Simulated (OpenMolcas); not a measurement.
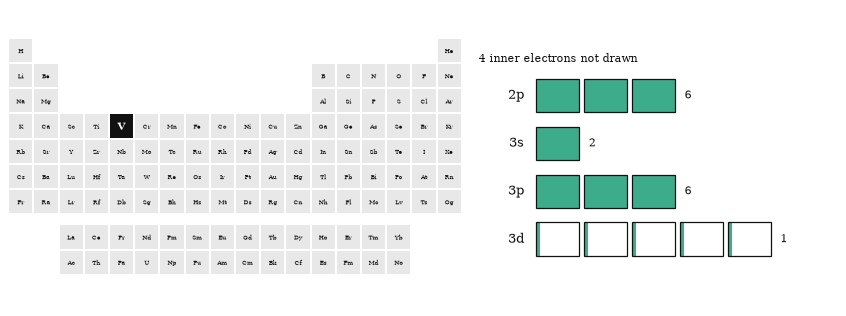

Fig. 1: Left, the place of vanadium in the periodic table; right, the outer shells of the leading configuration of the lowest level: a box for each of the 2l + 1 orbitals, shaded by the share of the shell that is filled, with the electron count at the right.

Multiconfigurational calculation for V⁴⁺

- system: V⁴⁺, among 6 point charges of −2.2 e at 1.78 Å, octahedron (Oh), whose field is part of the energies.
- method: state-averaged SS-CASPT2, IPEA shift 0.25, imaginary shift 0.1 hartree, closed shells 3s 3p correlated, active space 1 electron in the shell 3d, basis ANO-RCC-VTZP, DKH2 scalar Hamiltonian, spin-orbit coupling by RASSI with atomic mean-field integrals (OpenMolcas)

**Input**
```
&GATEWAY
Coord
1

V 0.0 0.0 0.0
Basis=ANO-RCC-VTZP
Group=XYZ
NoMove
AngMom=0.0 0.0 0.0
AMFI
XField
3 Angstrom 0
1.780000 0.000000 0.000000 -2.200000
0.000000 1.780000 0.000000 -2.200000
0.000000 0.000000 1.780000 -2.200000
&SEWARD
&RASSCF
FileOrb=start.orb
Symmetry=1
Spin=2
nActEl=1 0 0
Inactive=3 6
Ras2=5 0
CIRoot=5 5 1
SDav=5
CIMx=300
Iter=120 100
PrWF=0.3
OrbListing=Nothing
MaxOrb=0
>>> COPY $Project.JobIph JOB001
&RASSI
NrOfJobIphs=1 5
1 2 3 4 5
IphNames
JOB001
EJob
SpinOrbit
DIPRint=1.0
SOCoupling=1000.0
Subsets=2
Property=9
'ANGMOM' 1 'ANGMOM' 2 'ANGMOM' 3 'MLTPL  1' 1 'MLTPL  1' 2 'MLTPL  1' 3
'AMFI' 1 'AMFI' 2 'AMFI' 3
SOProperty=3
'ANGMOM' 1 'ANGMOM' 2 'ANGMOM' 3
>>> COPY JOB001 $Project.JobIph
&CASPT2
Multistate=5 1 2 3 4 5
NoMult
Frozen=2 3
IPEA=0.25
Imaginary=0.1
MaxIter=60
WThr=0.0 0.3 0.05
PrWF=0.5
NoMix
```

The file start.orb holds starting orbitals from an earlier step. A driver script formed the levels outside the program, from RASSI's spin-orbit matrix and the CASPT2 energies (for multi-state variants, the effective Hamiltonian), averaged over the components of each term or state. The log and the time are those of the CASPT2 step.

Hardware: 1 thread of AMD EPYC (Zen 3), 128 GiB of memory available, shared host.

Run as:
```bash
OMP_NUM_THREADS=1 MOLCAS_MEM=1689 MOLCAS_PROJECT=a pymolcas a.inp > a.log  # once for each step of the input, in one work folder
```

**Output (extracts)**
```
--- CASPT2 ---
Orbital specifications:
      -----------------------

      Symmetry species                           1   2
                                                ag  au
      Frozen orbitals                            2   3
      Inactive orbitals                          1   3
      Active orbitals                            5   0
      Secondary orbitals                        22  23
      Deleted orbitals                           0   0
      Number of basis functions                 30  29
Type of calculation                        SS-CASPT2
      Fock operator                              state-specific
      IPEA shift                                 0.25
      Real shift                                 0.00
      Imaginary shift                            0.10
      The input orbitals will be transformed to quasi-canonical
Reference energy:        -960.4109365186
      E2 (Non-variational):      -0.2660048919
      Shift correction:          -0.0000704451
      E2 (Variational):          -0.2660753370
      Total energy:            -960.6770118557
      Residual norm:              0.0000000405
      Reference weight:           0.96124
      Contributions to the CASPT2 correlation energy
      Active & Virtual Only:         -0.0000000000
      One Inactive Excited:          -0.0559604189
      Two Inactive Excited:          -0.2100444730
Reference energy:        -960.4109365186
      E2 (Non-variational):      -0.2664716541
      Shift correction:          -0.0000709090
      E2 (Variational):          -0.2665425631
      Total energy:            -960.6774790817
      Residual norm:              0.0000000408
      Reference weight:           0.96109
      Contributions to the CASPT2 correlation energy
      Active & Virtual Only:         -0.0000000000
      One Inactive Excited:          -0.0564322057
      Two Inactive Excited:          -0.2100394483
::    CASPT2 Root  1     Total energy:   -960.67701186
::    CASPT2 Root  2     Total energy:   -960.67747908
::    CASPT2 Root  3     Total energy:   -960.67747913
::    CASPT2 Root  4     Total energy:   -960.64302657
::    CASPT2 Root  5     Total energy:   -960.64294426
```

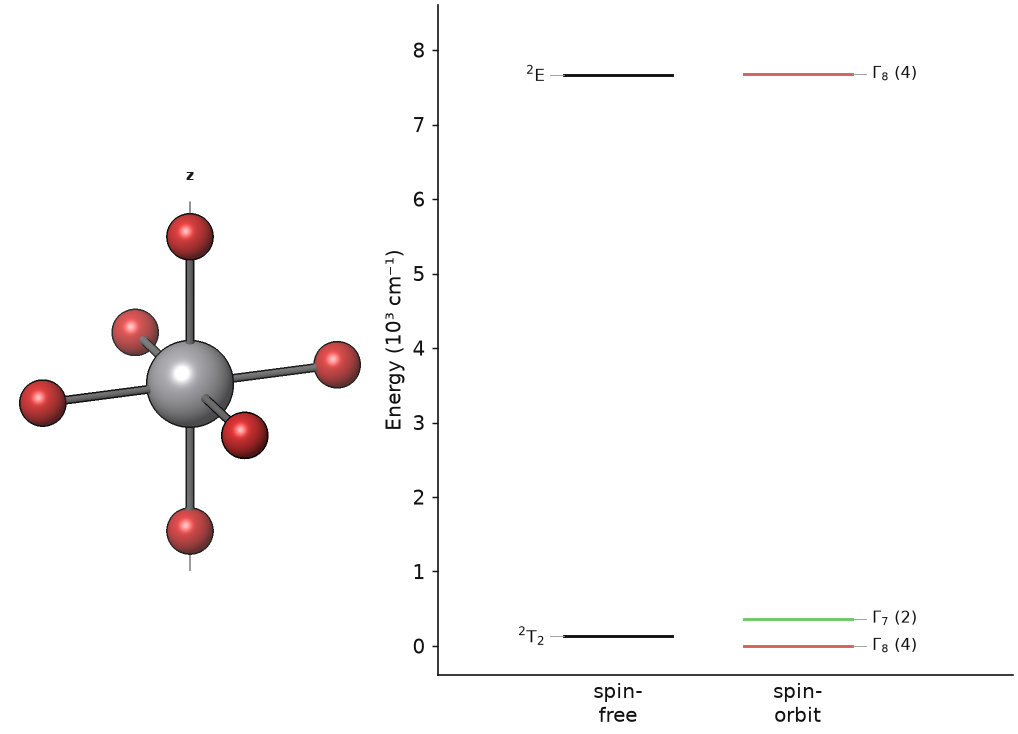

Fig. 2: V⁴⁺ (3d) among 6 point charges of −2.2 e at 1.78 Å, arranged as: octahedron (Oh), with its levels. Labels give the representation in O, Td, D4 or D3 as the site allows (double group for half-integer spin) where it could be assigned and, in brackets, the degeneracy; spin-free states, where drawn, share the zero of the spin-orbit levels. The ground level is Γ₈, 4-fold degenerate, 100 % from states of spin multiplicity 2. The next level lies at 366 cm⁻¹ (Γ₇). The lowest spin-free state is ²T₂, from the free-ion D term; of the same spin there follows at 7,540 cm⁻¹ (²E) above it. A ligand-field fit to the spin-free states gives |10Dq| = 7,540 cm⁻¹.

**Results in brief**

| quantity | value |
| --- | --- |
| outcome | converged |
| energy of the lowest spin-free term | −960.67732 hartree |
| energy of the lowest spin-orbit level | −960.67791 hartree |
| CASPT2 correlation energy | −0.2664 hartree |
| largest spread among components of a term | 102.6 cm⁻¹ |
| lowest reference weight | 0.961 |
| wall time | 0.92 s |

**Remarks**

The components of ²T2, which symmetry makes degenerate, are split by 103 cm⁻¹ in CASPT2. This is an artefact; the levels of such states rest on averages and are uncertain by about as much. To bear in mind: point charges lack covalency, field too small at true ligand charges.
